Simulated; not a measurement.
**In2O3 (R-3c): a many-body input that goes wrong, and its mend**

A first try at the G0W0 gap of In2O3 (R-3c), what the program said, and an input that works.

Program: an electronic-structure code. Level of theory: G0W0 on LDA, plane waves, PAW. Results are calculated unless marked as measured.

### 1. The starting structure

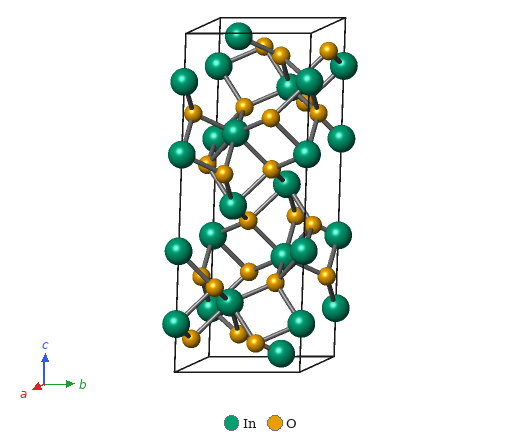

Start, viewed slightly off an axis; indium teal, oxygen orange. This picture shows the conventional cell, with its axes. Some periodic images of atoms are drawn too.

The cell and positions come from the Crystallography Open Database and are kept as given unless a step says otherwise. This is not the form that In2O3 usually takes at ambient conditions. The default PAW set here is soft_2. Its files were made with PBE.

### 2. First try

Contents of input.yaml:

```yaml
crystal:
  lattice:
    - [2.7435, 1.5839604635, 4.8366666667]
    - [-2.7435, 1.5839604635, 4.8366666667]
    - [0.0, -3.167920927, 4.8366666667]
  atoms:
    - { symbol: In, position: [0.35731, 0.35731, 0.35731] }
    - { symbol: In, position: [0.14269, 0.14269, 0.14269] }
    - { symbol: In, position: [0.64269, 0.64269, 0.64269] }
    - { symbol: In, position: [0.85731, 0.85731, 0.85731] }
    - { symbol: O, position: [0.548, 0.952, 0.25] }
    - { symbol: O, position: [0.25, 0.548, 0.952] }
    - { symbol: O, position: [0.952, 0.25, 0.548] }
    - { symbol: O, position: [0.452, 0.048, 0.75] }
    - { symbol: O, position: [0.75, 0.452, 0.048] }
    - { symbol: O, position: [0.048, 0.75, 0.452] }
kpoints:
  mp_grid: { grid: [2, 2, 2] }
hamiltonian:
  xc: lda
scf:
  occupations: { method: fixed }
gw:
  n_empty_bands: 133
  ecut_chi: 60
  qp_bands: [v3, c3]
  qp_kpoints: band_edges
  screening: { model: contour_deformation }
  ENCUTGW: 50
```

Started as:

```console
$ dft run input.yaml --threads 3 --pin off --max-ram 64512MiB --backend cuda --events-out ev --progress --plain --runs-dir out --devices 1 --max-vram 24GiB  # rebuilt from the run's record
```

Numbers of over 12 decimals in the logs are rounded to 6 here.

What it wrote:

```text
Error: YAML parse error: error: line 29 column 3: unknown field `ENCUTGW`, expected one of n_empty_bands, n_guard_bands, ecut_chi, ecutfock_ratio, q_mesh, qp_bands, qp_kpoints, plasmon_pole_fit_frequency, screening, pair_densities, static_remainder, bse
  --> <input>:29:3
   |
27 |   qp_kpoints: band_edges
28 |   screening: { model: contour_deformation }
29 |   ENCUTGW: 50
   |   ^ unknown field `ENCUTGW`, expected one of n_empty_bands, n_guard_bands, ecut_chi, ecutfock_ratio, q_mesh, qp_bands, qp_kpoints, plasmon_pole_fit_frequency, screening, pair_densities, static_remainder, bse
```

Wall time 0.03 s (3 threads of AMD EPYC 7R13 (Zen 3), shared host); peak memory 0.028 GiB.

**What went wrong?**

The program refused the input before any cycle.

The program's message: “Error: YAML parse error: error: line 29 column 3: unknown field `ENCUTGW`, expected one of n_empty_bands, n_guard_bands, ecut_chi, ecutfock_ratio, q_mesh, qp_bands, qp_kpoints, plasmon_pole_fit_freque …”

The fault: a keyword of another program. The key belongs to another code's input; here the screening cutoff is gw.ecut_chi and the count of bands gw.n_empty_bands.

### 3. A better input

G0W0 replaces the xc potential by the self-energy, built once from these orbitals. Only a window of levels is corrected, while the sums run over the empty bands that the input names.

Edit input.yaml of step 2 so:

```diff
@@ -23,4 +23,4 @@
 gw:
-  n_empty_bands: 133
-  ecut_chi: 60
+  n_empty_bands: 321
+  ecut_chi: 108
   qp_bands: [v3, c3]
@@ -28,2 +28 @@
   screening: { model: contour_deformation }
-  ENCUTGW: 50
```

What it wrote:

```text
GPUs: using 1 of 1 available (devices: 1).
[...]
concurrent solve slots: 2 of 3 are kept, ahead of what memory takes: no pass of the eigensolver takes more rounds on 2
device memory: the entry about to start is reckoned to put 2.0 GiB on a device that reports 66.1 GiB free (of which the cap on the GPU budget leaves the run 24.0 GiB)
GPU FFT provider: cuFFT
GPU libraries: cuBLAS 13.8.2, cuFFT 12.4.0, cuSOLVER 12.3.4
Crystal: 10 atoms, lattice volume = 126.109 Å³
Basis set: ecut = 420 eV, 2453 PW (Γ)
Bands: 54, of which v1, the nominal top of the filled ones, is band 44 counted from 1 (43 counted from 0)
Symmetry: 12 space group operations
[...]
k-points: 4 of 8
[...]
GPU buffer pool allocated for 64000 grid points (all kernels)
GPU transforms: local potential and band sums: pruned to the plane-wave sphere, on 40×40×40
[...]
0    45      9.7717   -12.1112    -3.9548   -16.7667  0.7663    10.4941    10.4723  root
     0    46     14.0001    -9.2330    -4.7630   -14.8850  0.7627    14.9315    14.8891  root
     0    47     14.6699   -13.1003    -4.8887   -19.1858  0.7470    15.9825    15.8668  root ?
     1    42      7.8299   -26.3524     4.7739   -21.3263  0.7044     7.5750     7.5777  root
     1    43      8.5437   -26.9517     4.9363   -21.7771  0.7045     8.3032     8.3054  root
     1    44      8.5437   -26.9517     4.9363   -21.7771  0.7045     8.3032     8.3054  root
[...]
2    47     14.9321   -13.7555    -4.8840   -19.8255  0.7346    16.2295    16.1181  root ?
[...]
3    43      8.4134   -27.0081     4.8667   -21.9014  0.7056     8.1710     8.1733  root
     3    44      8.4134   -27.0081     4.8667   -21.9014  0.7056     8.1710     8.1733  root
     3    45     12.9077   -13.2709    -3.9878   -18.1734  0.7482    13.8664    13.8225  root
     3    46     12.9077   -13.2709    -3.9878   -18.1734  0.7482    13.8664    13.8225  root
     3    47     15.6064   -13.3434    -5.2291   -19.8664  0.7368    17.0110    16.9003  root ?
[key lines of the parts left out:]
SCF converged after 7 iterations
Free energy (F): -25161.207241 eV
Fermi energy:    8.568993 eV
```

Run time: 5.6 s. Hardware: 1 × NVIDIA H100 80GB HBM3 (shared by 3 runs) with 3 threads; peak memory 1.2 GiB.

Numbers from this step:

| Property | Result |
| --- | --- |
| bands summed | 365 |
| RPA ε∞ on this mesh (eigenvalues) | 9.040, 9.040, 9.707 |
| plane waves in the screening matrix | 327 |
| q-points in the mesh | 8 |
| G0W0 gap on the mesh | 2.129 eV |
| k of the valence top | 0, 0, 0 |
| k of the conduction bottom | 0, 0, 0 |
| starting gap on the mesh | 1.203 eV |
| Z at the valence top | 0.7101 |
| Z at the conduction bottom | 0.7663 |
| least direct G0W0 gap on the computed points | 2.129 eV |

The gap on the mesh goes from 1.20 eV to 2.13 eV, a correction of +0.93 eV. Between the two edge states, bare exchange in place of the xc potential would open the gap by 9.58 eV, and correlation takes back 8.66 eV.

### 4. What came out

| Property | Result |
| --- | --- |
| first try | refused after 0.03 s |
| better run | G0W0 gap on the mesh 2.13 eV (2×2×2 mesh, 321 empty bands, screening to 108 eV) |

**Reading.** The second run differs in: empty bands, screening cutoff (eV) and ENCUTGW. Bands and cutoff are finite, so the gap is not at the basis limit. The miss can reach some tenths of an eV and take either sign; the mesh is an error of its own. The 2×2×2 mesh is coarse for this cell (its supercell is 12 Å along the shortest edge). The RPA ε∞ on it, from the LDA start, is 9.04 and 9.71; such meshes misread the long-range screening, most where the gap is narrow. The many-body steps are scalar-relativistic: spin-orbit coupling is not in them.

[Paths, hosts, dates, memory and timing lines, banners, echoed tables and standing remarks are left out of the program output.]

[Logs are printed without paths, hosts, clocks, repeated set-up lines and the standing remarks that a program may print on its own settings, such as how far it seeks lower states.]

[Runs of the session that timed out or met a known fault of the program may be left out.]

[Cells called generated may have been cut or substituted from an entry of the Crystallography Open Database or the Materials Project.]

[Hosts, paths, dates, database ids (printed as entryN), source tags and the programs' standing remarks are cut or masked in the printed files.]
